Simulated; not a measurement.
# CH₅AlNP: single points with varied inputs

How do the results and run time of CH₅AlNP respond when the settings are drawn wide?

The runs use an electronic-structure code, Gaussian basis; the settings change from run to run.

**1. The geometry**

The geometry comes from an earlier relaxation with PBE0-D4 in a triple-zeta def2 set; it is a stationary point, not always the lowest conformer.

9 atoms, charge 0, spin multiplicity 1.

Atoms are counted from 1 here; the program's logs count them from 0.

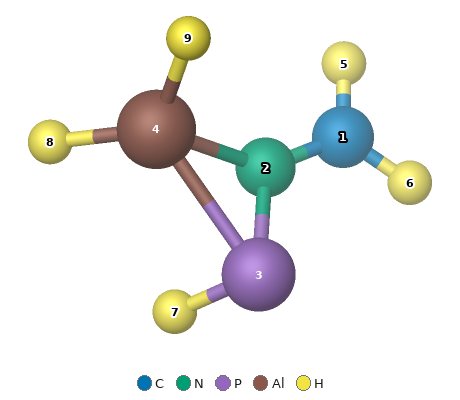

The structure; carbon blue, nitrogen teal, phosphorus purple, aluminium brown, hydrogen yellow; atoms are numbered from 1 in the order of the file.

**2. B2GP-PLYP/6-31G***

This run has high accuracy, the search for lower states set to off.

The input, in.yaml:

```yaml
crystal:
  periodic: [false, false, false]
  atoms:
    - {symbol: C, position_ang: [0.309578, 1.470319, -0.675743]}
    - {symbol: N, position_ang: [0.252168, 0.283875, -0.244972]}
    - {symbol: P, position_ang: [1.346319, -0.428090, 0.993243]}
    - {symbol: Al, position_ang: [-0.914509, -1.064150, 0.529842]}
    - {symbol: H, position_ang: [-0.514449, 1.875307, -1.262663]}
    - {symbol: H, position_ang: [1.172656, 2.109344, -0.476604]}
    - {symbol: H, position_ang: [1.606778, -1.558106, 0.163201]}
    - {symbol: H, position_ang: [-1.065083, -2.370381, -0.351870]}
    - {symbol: H, position_ang: [-2.104959, -0.364416, 1.308564]}
basis:
  gaussian: {orbitals: "6-31G*"}
hamiltonian: {xc: {name: B2GP-PLYP}}
accuracy: high
scf: {lower_state_search: off}
output: {forces: true}
```

Run with:

```
$ dft run in.yaml --threads 2 --pin off --events-out ev --progress --plain --max-ram 4352MiB
```

Log, cut to the lines that bear on the results:

```text
Functional definition: B2GP-PLYP
  name "B2GP-PLYP"
  cite "Karton, Tarnopolsky, Lamère, Schatz & Martin, J. Phys. Chem. A 112, 12868 (2008) doi:10.1021/jp801805p"
  cite "Becke, Phys. Rev. A 38, 3098 (1988) doi:10.1103/PhysRevA.38.3098"
  cite "Lee, Yang & Parr, Phys. Rev. B 37, 785 (1988) doi:10.1103/PhysRevB.37.785"
[...]
1770 factors; integrals over basis functions are off by at most 4.1e-9 eV
[...]
mean field -18474.02740934 eV, -678.9079851475 hartree, gradient 6.4e-8 eV, S^2 0.000000; 0 other end points of the search recorded, 0 dependent functions left out
12 core orbitals not correlated: weight in the atoms' cores, before any rotation towards them, 1.000 or more for the frozen orbitals, at most 0.000 for the correlated occupied ones
reference -18474.02742936 eV, -678.9079858836 hartree; 11, 11 occupied and 55, 55 virtual orbitals, 1770 factors
second order -14.38005551 eV of doubles, -0.00000000 eV of singles
[...]
Total energy: -18479.20424935 eV, -679.0982305091 hartree
Atom 0 at     0.309578     1.470319    -0.675743 Å, force     0.025038     0.780200    -0.307523 eV/Å
Atom 1 at     0.252168     0.283875    -0.244972 Å, force    -0.197878    -0.349266    -0.183923 eV/Å
Atom 2 at     1.346319    -0.428090     0.993243 Å, force     0.307195    -0.385494     0.308969 eV/Å
Atom 3 at    -0.914509    -1.064150     0.529842 Å, force    -0.262001    -0.147234     0.134747 eV/Å
Atom 4 at    -0.514449     1.875307    -1.262663 Å, force     0.081886    -0.001499     0.034111 eV/Å
Atom 5 at     1.172656     2.109344    -0.476604 Å, force    -0.065740    -0.019156    -0.035134 eV/Å
Atom 6 at     1.606778    -1.558106     0.163201 Å, force     0.098810     0.127631     0.037318 eV/Å
Atom 7 at    -1.065083    -2.370381    -0.351870 Å, force     0.008135     0.004366     0.016076 eV/Å
Atom 8 at    -2.104959    -0.364416     1.308564 Å, force     0.004555    -0.009547    -0.004640 eV/Å
Dipole moment:     0.089548     0.468267    -0.335653 e Å
Checks for a lower state left out: starts, cluster_reference, orbital_swaps, neighbouring_geometries, increment
```

Wall time 13 s (2 threads of Arm Neoverse V2, shared host).

Largest force 0.839 eV/Å, dipole 2.80 D.

**3. B2GP-PLYP/def2-mTZVP**

Changes to in.yaml since step 2:

```diff
@@ -13,6 +13,4 @@
 basis:
-  gaussian: {orbitals: "6-31G*"}
+  gaussian: {orbitals: def2-mTZVP}
 hamiltonian: {xc: {name: B2GP-PLYP}}
-accuracy: high
-scf: {lower_state_search: off}
 output: {forces: true}
```

The command is unchanged.

Log, cut to the lines that bear on the results:

```text
Functional definition: B2GP-PLYP
  name "B2GP-PLYP"
  cite "Karton, Tarnopolsky, Lamère, Schatz & Martin, J. Phys. Chem. A 112, 12868 (2008) doi:10.1021/jp801805p"
  cite "Becke, Phys. Rev. A 38, 3098 (1988) doi:10.1103/PhysRevA.38.3098"
  cite "Lee, Yang & Parr, Phys. Rev. B 37, 785 (1988) doi:10.1103/PhysRevB.37.785"
[...]
878 factors; integrals over basis functions are off by at most 1.0e-3 eV
[...]
mean field -18475.78518806 eV, -678.9725823244 hartree, gradient 5.5e-6 eV, S^2 0.000000; 0 other end points of the search recorded, 0 dependent functions left out
12 core orbitals not correlated: weight in the atoms' cores, before any rotation towards them, 1.000 or more for the frozen orbitals, at most 0.000 for the correlated occupied ones
reference -18475.78532037 eV, -678.9725871864 hartree; 11, 11 occupied and 74, 74 virtual orbitals, 878 factors
second order -14.88550140 eV of doubles, -0.00000000 eV of singles
[...]
Total energy: -18481.14410087 eV, -679.1695187376 hartree
Atom 0 at     0.309578     1.470319    -0.675743 Å, force    -0.020537     0.565759    -0.204680 eV/Å
Atom 1 at     0.252168     0.283875    -0.244972 Å, force    -0.181223    -0.242560    -0.140538 eV/Å
Atom 2 at     1.346319    -0.428090     0.993243 Å, force     0.214240    -0.304445     0.237232 eV/Å
Atom 3 at    -0.914509    -1.064150     0.529842 Å, force    -0.225043    -0.043505     0.058178 eV/Å
Atom 4 at    -0.514449     1.875307    -1.262663 Å, force     0.156648    -0.038842     0.082684 eV/Å
Atom 5 at     1.172656     2.109344    -0.476604 Å, force    -0.130767    -0.071931    -0.060153 eV/Å
Atom 6 at     1.606778    -1.558106     0.163201 Å, force     0.123062     0.107769     0.015472 eV/Å
Atom 7 at    -1.065083    -2.370381    -0.351870 Å, force     0.004720     0.062895     0.055327 eV/Å
Atom 8 at    -2.104959    -0.364416     1.308564 Å, force     0.058899    -0.035140    -0.043523 eV/Å
Dipole moment:     0.091330     0.465214    -0.329319 e Å
```

It took 4.6 s on 2 threads of Arm Neoverse V2, shared host.

Largest force 0.602 eV/Å, dipole 2.77 D.

**4. BLYP/def2-SVP**

Options: high accuracy.

Changes to in.yaml since step 3:

```diff
@@ -13,4 +13,5 @@
 basis:
-  gaussian: {orbitals: def2-mTZVP}
-hamiltonian: {xc: {name: B2GP-PLYP}}
+  gaussian: {orbitals: def2-SVP}
+hamiltonian: {xc: {name: BLYP}}
+accuracy: high
 output: {forces: true}
```

The command is unchanged.

Log, cut to the lines that bear on the results:

```text
Functional definition: BLYP
  name "BLYP"
  cite "Becke, Phys. Rev. A 38, 3098 (1988) doi:10.1103/PhysRevA.38.3098"
  cite "Lee, Yang & Parr, Phys. Rev. B 37, 785 (1988) doi:10.1103/PhysRevB.37.785"
[...]
2014 factors; integrals over basis functions are off by at most 3.9e-9 eV
[...]
mean field -18485.34884231 eV, -679.3240401353 hartree, gradient 5.4e-8 eV, S^2 0.000000; 0 other end points of the search recorded, 0 dependent functions left out
[...]
reference -18485.34890167 eV, -679.3240423167 hartree; 23, 23 occupied and 66, 66 virtual orbitals, 2014 factors
Total energy: -18485.34890167 eV, -679.3240423167 hartree
Atom 0 at     0.309578     1.470319    -0.675743 Å, force    -0.013603     0.942113    -0.422546 eV/Å
Atom 1 at     0.252168     0.283875    -0.244972 Å, force    -0.284054    -0.911578    -0.034591 eV/Å
Atom 2 at     1.346319    -0.428090     0.993243 Å, force     0.793843    -0.007285     0.832657 eV/Å
Atom 3 at    -0.914509    -1.064150     0.529842 Å, force    -0.506601    -0.305813     0.043474 eV/Å
Atom 4 at    -0.514449     1.875307    -1.262663 Å, force    -0.442998     0.274206    -0.325787 eV/Å
Atom 5 at     1.172656     2.109344    -0.476604 Å, force     0.460209     0.393555     0.084159 eV/Å
Atom 6 at     1.606778    -1.558106     0.163201 Å, force     0.105192    -0.325062    -0.185979 eV/Å
Atom 7 at    -1.065083    -2.370381    -0.351870 Å, force    -0.018616    -0.099537    -0.048733 eV/Å
Atom 8 at    -2.104959    -0.364416     1.308564 Å, force    -0.093374     0.039402     0.057345 eV/Å
Dipole moment:     0.169091     0.424619    -0.277631 e Å
```

Wall time 3.7 s (2 threads of Arm Neoverse V2, shared host).

Largest force 1.150 eV/Å, dipole 2.57 D.

**5. revPBE0/cc-pVTZ**

This run has multiplicity 3.

Changes to in.yaml since step 4:

```diff
@@ -13,5 +13,4 @@
 basis:
-  gaussian: {orbitals: def2-SVP}
-hamiltonian: {xc: {name: BLYP}}
-accuracy: high
-output: {forces: true}
+  gaussian: {orbitals: cc-pVTZ}
+magnetization: {spin_polarized: true, initial_magnetization: 2}
+hamiltonian: {xc: {name: revPBE0}}
```

Launched as before.

Log, cut to the lines that bear on the results:

```text
Functional definition: revPBE0
  name "revPBE0"
  cite "Zhang & Yang, Phys. Rev. Lett. 80, 890 (1998) doi:10.1103/PhysRevLett.80.890"
  cite "Adamo & Barone, J. Chem. Phys. 110, 6158 (1999) doi:10.1063/1.478522"
  cite "Perdew, Burke & Ernzerhof, Phys. Rev. Lett. 77, 3865 (1996) doi:10.1103/PhysRevLett.77.3865"
[...]
1220 factors; their error is unknown
[...]
mean field -18487.78354068 eV, -679.4135136503 hartree, gradient 3.2e-5 eV, S^2 2.012273; 4 other end points of the search recorded, 0 dependent functions left out
reference -18487.78358434 eV, -679.4135152548 hartree; 24, 22 occupied and 174, 176 virtual orbitals, 1220 factors
Total energy: -18487.78358434 eV, -679.4135152548 hartree
```

Wall time 9 s (2 threads of Arm Neoverse V2, shared host); peak memory 0.56 GiB.

⟨S²⟩ 2.012.

**6. r2SCANh/def2-SVPD**

Options: multiplicity 3, restricted open-shell orbitals, atoms shaken by 0.08 Å, the search for lower states set to off.

The input, in.yaml:

```yaml
crystal:
  periodic: [false, false, false]
  atoms:
    - {symbol: C, position_ang: [0.162856, 1.460829, -0.696637]}
    - {symbol: N, position_ang: [0.280246, 0.312827, -0.125889]}
    - {symbol: P, position_ang: [1.464083, -0.474486, 1.039941]}
    - {symbol: Al, position_ang: [-1.032610, -1.131148, 0.529403]}
    - {symbol: H, position_ang: [-0.495127, 1.872998, -1.312037]}
    - {symbol: H, position_ang: [1.099496, 2.142548, -0.610467]}
    - {symbol: H, position_ang: [1.487739, -1.446976, 0.130234]}
    - {symbol: H, position_ang: [-1.158783, -2.411597, -0.217157]}
    - {symbol: H, position_ang: [-2.012907, -0.374359, 1.284227]}
basis:
  gaussian: {orbitals: def2-SVPD}
magnetization: {spin_polarized: false, initial_magnetization: 2}
hamiltonian: {xc: {name: r2SCANh}}
scf: {lower_state_search: off}
```

Launched as before.

Log, cut to the lines that bear on the results:

```text
Functional definition: r2SCANh
  name "r2SCANh"
  cite "Bursch, Neugebauer, Ehlert & Grimme, J. Chem. Phys. 156, 134105 (2022) doi:10.1063/5.0086040"
  cite "Furness, Kaplan, Ning, Perdew & Sun, J. Phys. Chem. Lett. 11, 8208 (2020) doi:10.1021/acs.jpclett.0c02405"
  cite "Furness, Kaplan, Ning, Perdew & Sun, J. Phys. Chem. Lett. 11, 9248 (2020) doi:10.1021/acs.jpclett.0c03077"
  parent r2scan
[...]
1126 factors; their error is unknown
[...]
mean field -18479.66968744 eV, -679.1153350434 hartree, gradient 7.4e-6 eV, S^2 2.000000; 0 other end points of the search recorded, 0 dependent functions left out
reference -18479.66970662 eV, -679.1153357483 hartree; 24, 22 occupied and 104, 106 virtual orbitals, 1126 factors
Total energy: -18479.66970662 eV, -679.1153357483 hartree
Checks for a lower state left out: stability, starts, cluster_reference, orbital_swaps, neighbouring_geometries, increment
```

Run time: 5.5 s. Hardware: 2 threads of Arm Neoverse V2, shared host.

[end of part 1 of 2]
